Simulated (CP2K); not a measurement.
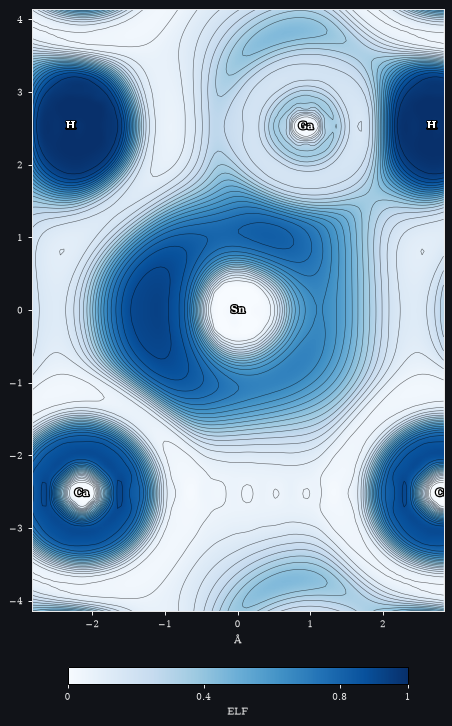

CaGaSnH. Electron localisation function on the (110) plane of the conventional cell.

Space group P1; changed on purpose from its base cell (atoms moved at random by about 0.05 A); not relaxed (largest force 0.5 eV/Å).

These are results of Kohn-Sham DFT of a periodic cell, PBE, GTH-PBE with UZH-TZVP basis (CP2K), not measurements.

Core electrons are replaced by pseudopotentials, and the valence fields are smoothed inside the atomic spheres.

**What do the fields say about this system?**

The section cuts through Sn, Ga, Ca and H sites. Ga–H (1.72 Å): the ELF climbs to about 1 towards the hydrogen. Ga–Sn (2.70 Å): the ELF is about 0.75 at the midpoint. The ELF also peaks beside Sn, away from the bonds: lone-pair regions. The features right at Ca lie inside the core regions, where the map follows smoothed inner orbitals and isn't to be read closely.

Timing: the PBE single point behind this (4 atoms in its input) needed 2.2 min (wall time) on one thread of Arm Neoverse N1. Command: `OMP_NUM_THREADS=1 cp2k.psmp -i cagasnh_scf.inp -o cagasnh_scf.out`. The host was shared with other jobs, which can slow a run.
